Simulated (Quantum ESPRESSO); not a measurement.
# Bands by layer and vacuum level of bilayer TlF, part 6 of 10

Aim: the bands that angle-resolved photoemission would see on bilayer TlF, and the vacuum level.

Quantum ESPRESSO 7.5; DFT, PBE, plane waves, ultrasoft GBRV pseudopotentials, scalar-relativistic (the session's first sound run).

So far. Step 2 (The crystal that the slab is cut from): At this level the gap is 2.05 eV on the k-mesh of the self-consistent run, which can miss the band edges. Step 3 (Relaxation): Moves this large partly reflect the lattice, which isn't this functional's own: the parent crystal stands at 1.2 GPa.

## 8. With spin–orbit coupling: self-consistent run

This step: DFT, PBE, plane waves, norm-conserving PseudoDojo pseudopotentials, with spin-orbit coupling (Quantum ESPRESSO 7.5).

Spin–orbit coupling splits and shifts levels of heavy atoms, so the bands are solved again with spinors.

Input file scf.in:

```
&control
  calculation = 'scf'
  prefix = 'pes'
  outdir = './tmp'
  pseudo_dir = './pp'
  tprnfor = .true.
/
&system
  ibrav = 0
  nat = 4
  ntyp = 2
  ecutwfc = 84.0
  ecutrho = 336.0
  occupations = 'smearing'
  nbnd = 56
  smearing = 'fd'
  degauss = 0.00147
  noncolin = .true.
  lspinorb = .true.
/
&electrons
  conv_thr = 2.4e-08
  mixing_beta = 0.3
  electron_maxstep = 120
  mixing_mode = 'local-TF'
/
ATOMIC_SPECIES
Tl 204.3800 Tl.upf
F 18.9984 F.upf
CELL_PARAMETERS angstrom
 3.803999890 0.000000000 0.000000000
 0.000000000 3.803999890 0.000000000
 0.000000000 0.000000000 18.059999200
ATOMIC_POSITIONS crystal
Tl 0.000000000 0.000000000 0.587230510
F 0.500000000 0.500000000 0.550218970
Tl 0.500000000 0.500000000 0.412769490
F 0.000000000 0.000000000 0.449781030
K_POINTS automatic
8 8 1 0 0 0
```

Run with:

```
> OMP_NUM_THREADS=1 mpirun -n 4 pw.x -nk 4 -in scf.in > scf.out
```

Log:

```text
[banner, memory and clock lines left out]
Program PWSCF v.7.5 starts

          URL

     Message from routine setup:
     using ibrav=0 with symmetry is DISCOURAGED, use correct ibrav instead

     G-vector sticks info

     bravais-lattice index     =            0
     lattice parameter (alat)  =       7.1885  a.u.
     unit-cell volume          =    1763.5806 (a.u.)^3
     number of atoms/cell      =            4
     number of atomic types    =            2
     number of electrons       =        40.00
     number of Kohn-Sham states=           56
     kinetic-energy cutoff     =      84.0000  Ry
     charge density cutoff     =     336.0000  Ry
     scf convergence threshold =      2.4E-08
     mixing beta               =       0.3000
     number of iterations used =            8  local-TF  mixing
     Exchange-correlation= PBE
                           (   1   4   3   4   0   0   0)
     Non magnetic calculation with spin-orbit

     celldm(1)=   7.188518  celldm(2)=   0.000000  celldm(3)=   0.000000
     celldm(4)=   0.000000  celldm(5)=   0.000000  celldm(6)=   0.000000

     crystal axes: (cart. coord. in units of alat)
               a(1) = (   1.000000   0.000000   0.000000 )
               a(2) = (   0.000000   1.000000   0.000000 )
               a(3) = (   0.000000   0.000000   4.747634 )

     reciprocal axes: (cart. coord. in units 2 pi/alat)
               b(1) = (  1.000000  0.000000  0.000000 )
               b(2) = (  0.000000  1.000000  0.000000 )
               b(3) = (  0.000000  0.000000  0.210631 )

     PseudoPot. # 1 for Tl read from file:
     ./pp/Tl.upf
     Pseudo is Norm-conserving + core correction, Zval = 13.0
     Generated using ONCVPSP code by D. R. Hamann
     Using radial grid of 2130 points, 10 beta functions with:
                l(1) =   0
                l(2) =   0
                l(3) =   1
                l(4) =   1
                l(5) =   1
                l(6) =   1
                l(7) =   2
                l(8) =   2
                l(9) =   2
               l(10) =   2

     PseudoPot. # 2 for F  read from file:
     ./pp/F.upf
     Pseudo is Norm-conserving + core correction, Zval =  7.0
     Generated using ONCVPSP code by D. R. Hamann
     Using radial grid of  832 points,  8 beta functions with:
                l(1) =   0
                l(2) =   0
                l(3) =   1
                l(4) =   1
                l(5) =   1
                l(6) =   1
                l(7) =   2
                l(8) =   2

     atomic species   valence    mass     pseudopotential
     Tl               13.00   204.38000     Tl( 1.00)
     F                 7.00    18.99840     F ( 1.00)

     16 Sym. Ops., with inversion, found ( 8 have fractional translation)

   Cartesian axes

     site n.     atom                  positions (alat units)
         1        Tl     tau(   1) = (   0.0000000   0.0000000   2.7879555  )
         2        F      tau(   2) = (   0.5000000   0.5000000   2.6122383  )
         3        Tl     tau(   3) = (   0.5000000   0.5000000   1.9596785  )
         4        F      tau(   4) = (   0.0000000   0.0000000   2.1353957  )

     number of k points=    15  Fermi-Dirac smearing, width (Ry)=  0.0015
                       cart. coord. in units 2pi/alat
        k(    1) = (   0.0000000   0.0000000   0.0000000), wk =   0.0156250
        k(    2) = (   0.0000000   0.1250000   0.0000000), wk =   0.0625000
        k(    3) = (   0.0000000   0.2500000   0.0000000), wk =   0.0625000
        k(    4) = (   0.0000000   0.3750000   0.0000000), wk =   0.0625000
        k(    5) = (   0.0000000  -0.5000000   0.0000000), wk =   0.0312500
        k(    6) = (   0.1250000   0.1250000   0.0000000), wk =   0.0625000
        k(    7) = (   0.1250000   0.2500000   0.0000000), wk =   0.1250000
        k(    8) = (   0.1250000   0.3750000   0.0000000), wk =   0.1250000
        k(    9) = (   0.1250000  -0.5000000   0.0000000), wk =   0.0625000
        k(   10) = (   0.2500000   0.2500000   0.0000000), wk =   0.0625000
        k(   11) = (   0.2500000   0.3750000   0.0000000), wk =   0.1250000
        k(   12) = (   0.2500000  -0.5000000   0.0000000), wk =   0.0625000
        k(   13) = (   0.3750000   0.3750000   0.0000000), wk =   0.0625000
        k(   14) = (   0.3750000  -0.5000000   0.0000000), wk =   0.0625000
        k(   15) = (  -0.5000000  -0.5000000   0.0000000), wk =   0.0156250

     Dense  grid:   183191 G-vectors     FFT dimensions: (  48,  48, 200)

     Initial potential from superposition of free atoms

     starting charge      39.9888, renormalised to      40.0000

     negative rho (up, down):  1.531E-05 0.000E+00
     Starting wfcs are   52 randomized atomic wfcs +    4 random wfcs

     per-process dynamical memory:   426.1 Mb

     Self-consistent Calculation

     iteration #  1     ecut=    84.00 Ry     beta= 0.30
     Davidson diagonalization with overlap
     ethr =  1.00E-02,  avg # of iterations =  7.5

     total energy              =    -341.48849472 Ry
     estimated scf accuracy    <       0.64361540 Ry

     iteration #  2     ecut=    84.00 Ry     beta= 0.30
     Davidson diagonalization with overlap
     ethr =  1.61E-03,  avg # of iterations =  1.1

     total energy              =    -341.37654389 Ry
     estimated scf accuracy    <       0.30296898 Ry

     iteration #  3     ecut=    84.00 Ry     beta= 0.30
     Davidson diagonalization with overlap
     ethr =  7.57E-04,  avg # of iterations =  2.8

     total energy              =    -341.41744772 Ry
     estimated scf accuracy    <       0.03457773 Ry

     iteration #  4     ecut=    84.00 Ry     beta= 0.30
     Davidson diagonalization with overlap
     ethr =  8.64E-05,  avg # of iterations =  6.5

     total energy              =    -341.41551557 Ry
     estimated scf accuracy    <       0.03525498 Ry

     iteration #  5     ecut=    84.00 Ry     beta= 0.30
     Davidson diagonalization with overlap
     ethr =  8.64E-05,  avg # of iterations =  1.1

     total energy              =    -341.41599513 Ry
     estimated scf accuracy    <       0.01080420 Ry

     iteration #  6     ecut=    84.00 Ry     beta= 0.30
     Davidson diagonalization with overlap
     ethr =  2.70E-05,  avg # of iterations =  7.0

     total energy              =    -341.41489118 Ry
     estimated scf accuracy    <       0.00695118 Ry

     iteration #  7     ecut=    84.00 Ry     beta= 0.30
     Davidson diagonalization with overlap
     ethr =  1.74E-05,  avg # of iterations =  2.3

     negative rho (up, down):  7.515E-05 0.000E+00

     total energy              =    -341.41443475 Ry
     estimated scf accuracy    <       0.00298093 Ry

     iteration #  8     ecut=    84.00 Ry     beta= 0.30
     Davidson diagonalization with overlap
     ethr =  7.45E-06,  avg # of iterations =  6.6

     negative rho (up, down):  7.631E-03 0.000E+00

     total energy              =    -341.41497385 Ry
     estimated scf accuracy    <       0.00537630 Ry

     iteration #  9     ecut=    84.00 Ry     beta= 0.30
     Davidson diagonalization with overlap
     ethr =  7.45E-06,  avg # of iterations =  6.9

     negative rho (up, down):  8.209E-04 0.000E+00

     total energy              =    -341.41315953 Ry
     estimated scf accuracy    <       0.00429331 Ry

     iteration # 10     ecut=    84.00 Ry     beta= 0.30
     Davidson diagonalization with overlap
     ethr =  7.45E-06,  avg # of iterations =  5.9

     negative rho (up, down):  1.331E-03 0.000E+00

     total energy              =    -341.41425525 Ry
     estimated scf accuracy    <       0.00029135 Ry

     iteration # 11     ecut=    84.00 Ry     beta= 0.30
     Davidson diagonalization with overlap
     ethr =  7.28E-07,  avg # of iterations =  3.5

     negative rho (up, down):  1.235E-04 0.000E+00

     total energy              =    -341.41417636 Ry
     estimated scf accuracy    <       0.00023178 Ry

     iteration # 12     ecut=    84.00 Ry     beta= 0.30
     Davidson diagonalization with overlap
     ethr =  5.79E-07,  avg # of iterations =  8.1

     negative rho (up, down):  6.845E-05 0.000E+00

     total energy              =    -341.41422794 Ry
     estimated scf accuracy    <       0.00004706 Ry

     iteration # 13     ecut=    84.00 Ry     beta= 0.30
     Davidson diagonalization with overlap
     ethr =  1.18E-07,  avg # of iterations =  1.9

     negative rho (up, down):  2.394E-06 0.000E+00

     total energy              =    -341.41423477 Ry
     estimated scf accuracy    <       0.00000398 Ry

     iteration # 14     ecut=    84.00 Ry     beta= 0.30
     Davidson diagonalization with overlap
     ethr =  9.95E-09,  avg # of iterations =  5.9

     negative rho (up, down):  3.016E-05 0.000E+00

     total energy              =    -341.41423509 Ry
     estimated scf accuracy    <       0.00000034 Ry

     iteration # 15     ecut=    84.00 Ry     beta= 0.30
     Davidson diagonalization with overlap
     ethr =  8.43E-10,  avg # of iterations =  2.0

     negative rho (up, down):  1.985E-05 0.000E+00

     total energy              =    -341.41423526 Ry
     estimated scf accuracy    <       0.00000008 Ry

     iteration # 16     ecut=    84.00 Ry     beta= 0.30
     Davidson diagonalization with overlap
     ethr =  1.94E-10,  avg # of iterations =  2.2

     negative rho (up, down):  3.219E-06 0.000E+00

     total energy              =    -341.41423543 Ry
     estimated scf accuracy    <       0.00000003 Ry

     iteration # 17     ecut=    84.00 Ry     beta= 0.30
     Davidson diagonalization with overlap
     ethr =  6.38E-11,  avg # of iterations =  2.0

     negative rho (up, down):  8.499E-07 0.000E+00

     total energy              =    -341.41423547 Ry
     estimated scf accuracy    <       0.00000003 Ry

     iteration # 18     ecut=    84.00 Ry     beta= 0.30
     Davidson diagonalization with overlap
     ethr =  6.38E-11,  avg # of iterations =  2.8

     End of self-consistent calculation

          k = 0.0000 0.0000 0.0000 ( 22959 PWs)   bands (ev):

   -22.5837 -22.5837 -22.4046 -22.4046 -12.1592 -12.1592 -12.1535 -12.1535
   -12.1463 -12.1463 -12.0596 -12.0596 -10.0427 -10.0427 -10.0269 -10.0269
   -10.0133 -10.0133  -9.8994  -9.8994  -9.8676  -9.8676  -9.8355  -9.8355
    -6.3201  -6.3201  -5.6360  -5.6360  -4.4378  -4.4378  -4.3134  -4.3134
    -4.2428  -4.2428  -3.8850  -3.8850  -3.8183  -3.8183  -2.6453  -2.6453
     1.7908   1.7908   2.2425   2.2425   3.6038   3.6038   4.4132   4.4132
     5.0947   5.0947   6.0047   6.0047   6.2670   6.2670   7.3953   7.3953

          k = 0.0000 0.1250 0.0000 ( 22959 PWs)   bands (ev):

   -22.5722 -22.5722 -22.4065 -22.4065 -12.1593 -12.1593 -12.1493 -12.1493
   -12.1427 -12.1427 -12.0628 -12.0628 -10.0414 -10.0414 -10.0175 -10.0175
   -10.0070 -10.0070  -9.9111  -9.9111  -9.8714  -9.8714  -9.8471  -9.8471
    -6.3338  -6.3338  -5.7741  -5.7741  -4.3911  -4.3911  -4.2587  -4.2587
    -4.1903  -4.1903  -3.8248  -3.8248  -3.6117  -3.6117  -2.6161  -2.6161
     1.9304   1.9304   2.3765   2.3765   3.7351   3.7351   4.4751   4.4751
     4.9106   4.9106   5.5454   5.5454   5.7147   5.7147   6.9646   6.9646

          k = 0.0000 0.2500 0.0000 ( 22957 PWs)   bands (ev):

   -22.5415 -22.5415 -22.4142 -22.4142 -12.1602 -12.1602 -12.1406 -12.1406
   -12.1346 -12.1346 -12.0710 -12.0710 -10.0446 -10.0446 -10.0056 -10.0056
[...]
k = 0.0000 0.3750 0.0000 ( 22925 PWs)   bands (ev):

[...]
k = 0.0000-0.5000 0.0000 ( 22948 PWs)   bands (ev):

[...]
k = 0.1250 0.1250 0.0000 ( 22979 PWs)   bands (ev):

[...]
k = 0.1250 0.2500 0.0000 ( 22955 PWs)   bands (ev):

[...]
k = 0.1250 0.3750 0.0000 ( 22942 PWs)   bands (ev):

[...]
k = 0.1250-0.5000 0.0000 ( 22932 PWs)   bands (ev):

[...]
k = 0.2500 0.2500 0.0000 ( 22923 PWs)   bands (ev):

[...]
k = 0.2500 0.3750 0.0000 ( 22935 PWs)   bands (ev):

[...]
k = 0.2500-0.5000 0.0000 ( 22906 PWs)   bands (ev):

[...]
k = 0.3750 0.3750 0.0000 ( 22899 PWs)   bands (ev):

[...]
k = 0.3750-0.5000 0.0000 ( 22840 PWs)   bands (ev):

[...]
4.7314   4.7314   5.1342   5.1342   6.9593   6.9594   6.9650   6.9650

          k =-0.5000-0.5000 0.0000 ( 22724 PWs)   bands (ev):

   -22.4512 -22.4512 -22.4512 -22.4512 -12.1352 -12.1352 -12.1352 -12.1352
   -12.0474 -12.0474 -12.0474 -12.0474 -10.0209 -10.0209 -10.0209 -10.0209
    -9.8747  -9.8747  -9.8747  -9.8747  -9.8221  -9.8221  -9.8221  -9.8221
    -5.0000  -5.0000  -5.0000  -5.0000  -4.8209  -4.8209  -4.8209  -4.8209
    -4.2064  -4.2064  -4.2064  -4.2064  -2.7384  -2.7384  -2.7384  -2.7384
     2.5391   2.5391   2.5391   2.5391   3.5219   3.5219   3.5219   3.5219
     4.9924   4.9924   4.9924   4.9924   7.4414   7.4414   7.4415   7.4415

     the Fermi energy is     0.0352 ev

!    total energy              =    -341.41423547 Ry
     estimated scf accuracy    <          5.2E-10 Ry
     smearing contrib. (-TS)   =       0.00000000 Ry
     internal energy E=F+TS    =    -341.41423547 Ry

     The total energy is F=E-TS. E is the sum of the following terms:
     one-electron contribution =   -1246.09644472 Ry
     hartree contribution      =     642.34890236 Ry
     xc contribution           =     -98.36000587 Ry
     ewald contribution        =     360.69331276 Ry

     convergence has been achieved in  18 iterations

     Forces acting on atoms (cartesian axes, Ry/au):

     atom    1 type  1   force =     0.00000000    0.00000000   -0.00216852
     atom    2 type  2   force =     0.00000000    0.00000000   -0.00021057
     atom    3 type  1   force =     0.00000000    0.00000000    0.00216852
     atom    4 type  2   force =     0.00000000    0.00000000    0.00021057

     Total force =     0.003081     Total SCF correction =     0.000119

     XML data file, charge density, pseudopotentials, collected wavefunctions

                                        0.00s GPU  (     374 calls)
```

It took 4.1 min on 4 MPI ranks of Intel Xeon 6975P-C (Granite Rapids), shared host; 16 min of CPU time.

Numbers from this step:

| Item | Value |
| --- | --- |
| free energy | -4645.1773 eV |
| Fermi energy | 0.03516 eV |
| gap on the k-mesh | 3.471 eV |

## 9. With spin–orbit coupling: planar potential

pp.x writes the bare plus Hartree potential and average.x takes its planar mean, whose flat part in the vacuum is the vacuum level.

Input file pp.in:

```
&inputpp
  prefix = 'pes'
  outdir = './tmp'
  filplot = 'v.dat'
  plot_num = 11
/
```

Input file average.in:

```
1
v.dat
1.0
400
3
3.779
```

Run with:

```
> OMP_NUM_THREADS=1 pp.x -in pp.in > pp.out
> OMP_NUM_THREADS=1 average.x < average.in > average.out
```

Log:

```text
[banner, memory and clock lines left out]
Program POST-PROC v.7.5 starts

          URL

     ./tmp/pes.save/

     IMPORTANT: XC functional enforced from input :
     Exchange-correlation= PBE
                           (   1   4   3   4   0   0   0)
     Any further DFT definition will be discarded
     Please, verify this is what you really want

     G-vector sticks info

     Calling punch_plot, plot_num =  11
     Writing data to file  v.dat
     Message from routine chdens:
     namelist plot not found or invalid, exiting
```

Elapsed: 2.9 s, on 1 MPI rank.

This step gave:

* ionisation potential, upper face: 5.733 eV
* upper vacuum level less the lowest empty level (Kohn–Sham affinity): 2.263 eV
* ionisation potential, lower face: 5.733 eV

From the valence-band maximum. The planar mean, electrostatic potential by z:

| z (Å) | planar mean, electrostatic potential (eV) |
| --- | --- |
| 0 | 5.73 |
| 1 | 5.73 |
| 2 | 5.73 |
| 3 | 5.73 |
| 4 | 5.73 |
| 5 | 5.69 |
| 6 | 5.10 |
| 7 | -2.73 |
| 8 | -6.34 |
| 9 | 5.61 |
| 10 | -5.91 |
| 11 | -3.54 |
| 12 | 4.99 |
| 13 | 5.69 |
| 14 | 5.73 |
| 15 | 5.73 |
| 16 | 5.73 |
| 17 | 5.73 |
| 18 | 5.73 |

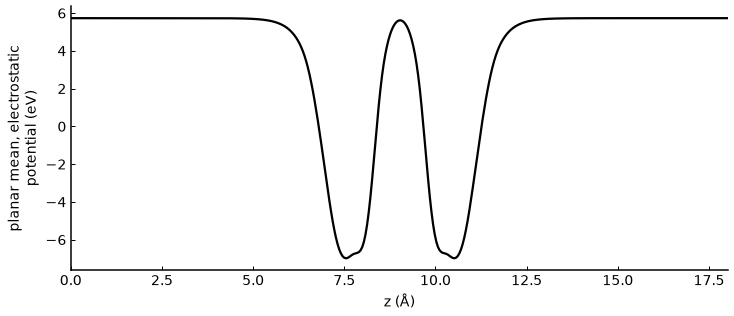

Planar mean, electrostatic potential, plotted against z.

(Continued in part 7 of 10.)

[Logs are printed without paths, hosts, clocks, repeated set-up lines and the standing remarks that a program may print on its own settings, such as how far it seeks lower states.]

[Hosts, paths, dates, database ids (printed as entryN), source tags and the programs' standing remarks are cut or masked in the printed files.]

[Maps of the electrostatic potential energy from the unnamed code leave out the sawtooth potential of an applied field or a dipole correction, so their vacuum need not be flat; work functions include it.]
